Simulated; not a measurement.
## Single-point calculation, with input and output: Mg5Cd

The run: single-point calculation of Mg5Cd (6 atoms in the cell). Method and program: DFT r2SCAN, scalar-relativistic, plane waves, PAW, no spin polarisation.

The structure derives from a Materials Project entry. Figures and captions count atoms from 1; the log counts them from 0 in places.

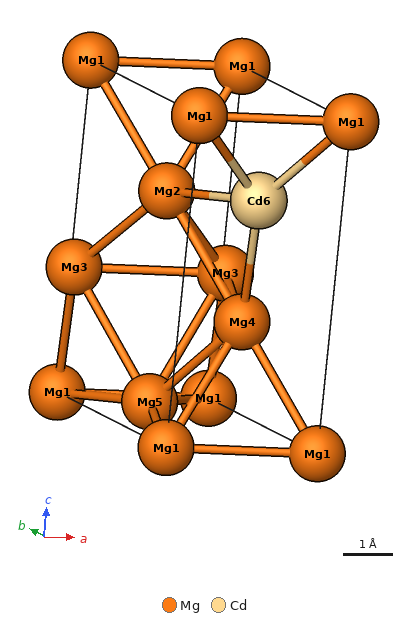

*The structure as given in the input (ball-and-stick view of the cell of the calculation, seen slightly off an axis; atoms are numbered from 1 in the order of the input).*

Near neighbours in the crystal (not all of them lie inside the picture): Mg has 2 Cd at 3.10 to 3.16 Å and 10 Mg at 3.08 to 3.22 Å; Mg has 3 Cd at 3.11 to 3.14 Å and 9 Mg at 3.10 to 3.17 Å; Mg has 1 Cd at 3.14 Å and 11 Mg at 3.12 to 3.17 Å; Cd has 2 Cd at 3.12 Å and 10 Mg at 3.10 to 3.16 Å.

**Input file**
```yaml
crystal:
  lattice:
    - [0.0, -3.12421934, 0.0]
    - [-5.7834987348, 1.56210967, 0.0]
    - [1.9108364186, 0.0, -7.2820669148]
  atoms:
    - { symbol: Mg, position: [0.00297035, 0.0059407, 0.99904182] }
    - { symbol: Mg, position: [0.33067636, 0.66135272, 0.66899888] }
    - { symbol: Mg, position: [0.94677575, 0.8935515, 0.39346594] }
    - { symbol: Mg, position: [0.66859294, 0.33718588, 0.33486286] }
    - { symbol: Mg, position: [0.27616963, 0.55233926, 0.05115653] }
    - { symbol: Cd, position: [0.60814797, 0.21629594, 0.71913997] }
basis:
  ecutwfc: 500
  fft_grid_basis: typed
kpoints:
  mp_grid: { grid: [12, 12, 6] }
hamiltonian:
  xc: r2scan
  pseudopotentials: { kind: paw }
scf:
  occupations: { method: gaussian, width: 0.05 }
  n_extra_bands: 6
output:
  forces: true
  stress: false
  eigenvalues: true
  bader: false
  write_density: false
  volumetric_format: npy
  band_densities:
    - { e_range: [-0.25, 0.25] }
    - { e_range: [-1.2, 0.0] }
    - { e_range: [0.0, 1.2] }
    - { e_range: [-8.02, -5.34] }
    - { e_range: [-5.34, -2.67] }
    - { e_range: [-9.75, -8.89] }
  dos:
    e_range: [-30, 8]
    de: 0.02
    method: { smearing: { sigma: 0.03, scheme: gaussian } }
    projected: { site_lists: { Cd: [Cd], Mg: [Mg] } }
checkpoint:
  read: start.run
  write: ck
  compress: false
  write_wavefunctions: false
  write_every: 100000
```

Run on 2 threads of Arm Neoverse N1, 98 GiB of memory available, shared host.

Run as:
```bash
dft run input.yaml --threads 2 --pin off --max-ram 4096MiB --backend cpu --events-out ev --progress --plain --runs-dir out
```

**Log**
```
scf.n_extra_bands = 6 over 35 filled bands (N_el = 70.0): the run solves 41 bands
Engine: dft, aarch64-unknown-linux-gnu
Pseudopotentials: kind: paw
Pseudopotential: Mg, paw, valence charge 10, recommended cutoff 500 eV (meta_gga), Mg.paw
Pseudopotential: Cd, paw, valence charge 20, recommended cutoff 500 eV (meta_gga), Cd.paw
Functional definition: r2SCAN
  parameter k0 = 0.174
  parameter k1 = 0.065
  parameter a1 = 4.9479
  exchange = r2scan_x(k0 = k0, k1 = k1, a1 = a1)
  correlation = r2scan_c
Crystal: 6 atoms, lattice volume = 131.579 Å³
Basis set: ecut = 500 eV, 3345 PW (Γ), exchange–correlation on 96×180×240 points (64 copies of the dense FFT grid, shifted against one another)
Bands: 41, of which v1, the nominal top of the filled ones, is band 35 counted from 1 (34 counted from 0)
Symmetry: 2 space group operations
Space group: Cm (ITA 8), of the structure as read, at distance tolerance 5.1e-5 Å
k-points: 242 of 864 (time reversal used)
Non-local potential: Mg, projectors of the file, l = 0: 3, l = 1: 2, l = 2: 1
Non-local potential: Cd, projectors of the file, l = 0: 3, l = 1: 2, l = 2: 2, l = 3: 1
PAW form: soft (Blöchl's): semilocal exchange-correlation on the pseudo side does not see the compensation charge
PAW frozen core: Mg, regenerated for the run's functional (the file was generated under x = pbe(κ = 0.804, μ = 0.2195149727645171), c = pbe(β = 0.06672455060314922))
PAW frozen core: Cd, regenerated for the run's functional (the file was generated under x = pbe(κ = 0.804, μ = 0.2195149727645171), c = pbe(β = 0.06672455060314922))
PAW one-centre angular grid: Mg, 302 points (default); XC on 224 Gauss nodes
PAW one-centre angular grid: Cd, 590 points (default); XC on 160 Gauss nodes
Initial density: read from a saved state, or passed on in memory by an earlier SCF of this step, an earlier step, the calling program or the single point that the run made first
Stability of the state it starts from, as read at its close in the unpolarized treatment: not read negative (Ritz values of 1 − χ₀K, real part plus size of imaginary part, from 1.1 to 1.3, by its mixing steps under the symmetry group of the SCF that read it)
Initial wavefunctions: pseudopotential atomic-orbital guess
Functional: x = r2scan, c = r2scan; τ floored in thin density (d = 2e-4 eV/Å³)
iter 1 solved again at ethr=7.37e-9 eV; its pass at ethr=3.10e-3 eV (dr2=5.16e-6 eV) is discarded
SCF iter   1: F=—  HF=-17900.399509 eV  |F-HF|=—  |Δ(HF+E_count)|=         —  Δρ=6.62e-6  dr2=8.80e-8  dr2_τ=1.01e-9  ethr=7.37e-9  ⟨swp⟩=3.9  Hψ=69756  notcnv=0
preconditioner: auto → Kerker (q_TF=auto, 2.456 Å⁻¹)  [metal: Δε(μ)=0.003 eV  Ē_g=8.487 eV  σ=0.050 eV  W_gap=0.04  n_scr=30 (ndim 8)  ℏωp=15.2 eV  f_vac=0.000  D(μ)=2.17/eV (n_scr^D=10)]
SCF iter   2: F=-17900.399509 eV  HF=-17900.399509 eV  |F-HF|=2.01e-9  |Δ(HF+E_count)|=   1.33e-9  Δρ=4.71e-6  dr2=4.90e-8  dr2_τ=3.18e-10  ethr=1.26e-10  ⟨swp⟩=6.8  Hψ=37281  notcnv=0
SCF 1 converged in 2 iterations: F = -17900.399509 eV  dr2 = 4.90e-8
  greatest PAW one-centre occupation: 1.001 electrons in one spin orbital (limit 2), on the Cd atom at site 5 (counted from 0), in its partial waves of l = 0
NSCF: frozen V_eff on 112 k-points
SCF converged after 2 iterations
Free energy (F): -17900.399509 eV
Harris-Foulkes:  -17900.399509 eV  (|F-HF|=2.01e-9)
Internal energy: -17900.396797 eV  (E = F + TS)
E sigma→0 (E₀):  -17900.398153 eV
Entropy (-TS):   -0.002712 eV (-0.452 meV/atom)
Fermi energy:    7.460035 eV
--- Per-component energies (eV) ---
  E_band       = -2332.075434
  E_kinetic    = 877.867536
  E_local      = -11798.193404  (includes V_loc(G=0)·N_el)
  E_nonlocal   = 511.260748
  E_hartree    = 4630.247149
  E_xc         = -301.787681
  E_vxc        = -440.671143  (∫ρ·V_xc dr)
  E_paw        = -5584.639790  (= ΣΔE_a)
  E_vpaw       = -773.456851  (= ΣTr[D̂ρ^β])
  E_aug_tail   = -0.000002  (compensation charges beyond the density's cutoff)
  E_vtau       = 30.626580  (kinetic-family band-sum trace: ∫τ·v_τ [+ j·A + Jᵃ·Aᵃ] dr)
  E_ewald      = -6234.455542
  E_core_change = -0.695811  (= ΣΔE_core)
  E_smearing   = -0.002712  (= −TS)
  E_closure    = -0.000000  (closes the sum)
  Σ components = -17900.399509   (vs F -17900.399509, Δ=0.00e0)
--- Forces (eV/Å), atoms counted from 1 ---
  atom   1  Mg     0.02097380    -0.00000000     0.00622759
  atom   2  Mg     0.02517887     0.00000000    -0.00552618
  atom   3  Mg     0.00760665     0.00000000     0.00296669
  atom   4  Mg    -0.00463647    -0.00000000    -0.00121975
  atom   5  Mg    -0.04061305     0.00000000    -0.00306149
  atom   6  Cd    -0.00852209    -0.00000000     0.00062882
  max |Σ_I F_I| component: 1.57e-5 eV/Å
--- Band table (eV; the first three rows and the last of 242) ---
  k-point 0: bands = ["-98.4791", "-71.6237", "-71.6186", "-71.6086", "-71.6066", "-71.4948", "-58.6043", "-58.6007", "-58.5878", "-36.7313", "-36.7263", "-36.7243", "-36.7163", "-36.7084", "-36.7079", "-36.7042", "-36.7041", "-36.6992", "-36.6964", "-36.6956", "-36.6918", "-36.5942", "-36.5904", "-36.5801", "-2.2642", "-1.9165", "-1.8929", "-1.5893", "-1.5853", "-0.5425", "2.5354", "2.7119", "4.7017", "4.7863", "5.3758", "6.2926", "9.4851", "9.9386", "11.2346", "11.7361", "12.5335"]
  k-point 1: bands = ["-98.4791", "-71.6237", "-71.6186", "-71.6086", "-71.6066", "-71.4948", "-58.6043", "-58.6007", "-58.5878", "-36.7312", "-36.7267", "-36.7241", "-36.7166", "-36.7084", "-36.7072", "-36.7042", "-36.7042", "-36.6994", "-36.6964", "-36.6956", "-36.6918", "-36.5942", "-36.5904", "-36.5801", "-2.2642", "-1.9162", "-1.8923", "-1.5893", "-1.5853", "-0.4632", "1.7040", "3.6851", "4.5229", "5.0156", "5.2326", "6.7014", "8.5538", "9.7355", "10.6711", "11.5755", "13.5083"]
  k-point 2: bands = ["-98.4791", "-71.6237", "-71.6186", "-71.6086", "-71.6066", "-71.4948", "-58.6043", "-58.6007", "-58.5878", "-36.7310", "-36.7274", "-36.7238", "-36.7171", "-36.7083", "-36.7059", "-36.7044", "-36.7043", "-36.6998", "-36.6964", "-36.6956", "-36.6918", "-36.5942", "-36.5905", "-36.5801", "-2.2640", "-1.9158", "-1.8910", "-1.5893", "-1.5853", "-0.2391", "0.9738", "4.3803", "4.6619", "5.0240", "5.6629", "7.3462", "7.7352", "8.1509", "9.7407", "12.6826", "15.3304"]
  k-point 241: bands = ["-98.4780", "-71.6223", "-71.6172", "-71.6073", "-71.6054", "-71.4935", "-58.6082", "-58.6027", "-58.5991", "-36.7322", "-36.7282", "-36.7271", "-36.7236", "-36.7208", "-36.7166", "-36.7109", "-36.7093", "-36.7073", "-36.7040", "-36.7002", "-36.6971", "-36.6019", "-36.5931", "-36.5892", "-2.0924", "-2.0767", "-1.8116", "-1.7890", "-1.4579", "4.2659", "4.6324", "5.0278", "5.3588", "6.1459", "6.2817", "8.4023", "8.7874", "9.8033", "9.9411", "10.1428", "10.5084"]
--- Band densities, each state counted as filled ---
  window                                       electrons  max residual (eV)  cut levels
  e_range: [-0.25, 0.25]                        1.067130             1.6e-4           0
  e_range: [-1.2, 0]                            2.465278             2.8e-6           0
  e_range: [0, 1.2]                             2.826389             1.7e-4           0
  e_range: [-8.02, -5.34]                       2.192130             2.4e-6           0
  e_range: [-5.34, -2.67]                       4.226852             2.3e-6           0
  e_range: [-9.75, -8.89]                      10.000000             1.4e-6           0
```

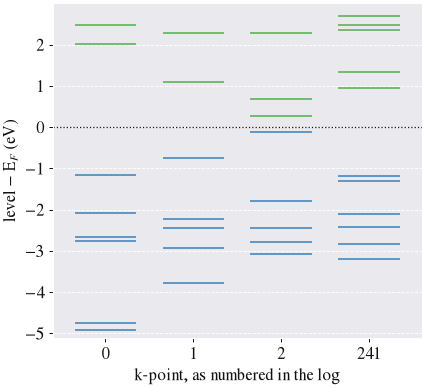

*Kohn–Sham levels near the Fermi level (dotted) at the few k-points that the log prints; levels within 0.02 eV of each other stand side by side.*

The system is metallic on the full mesh.

**Key numbers**

| quantity | value |
| --- | --- |
| outcome | converged |
| space group (tolerance 0.01 Å) | Cm (8) |
| electrons treated | 70 |
| free energy | −17900.3995 eV |
| Fermi energy | 7.460 eV |
| gap on the k-point mesh | none (metallic) |
| largest force (length of the vector) | 0.041 eV/Å |
| wall time | 4.4 min (CPU time 8.8 min) |
| peak memory | 1.3 GiB |
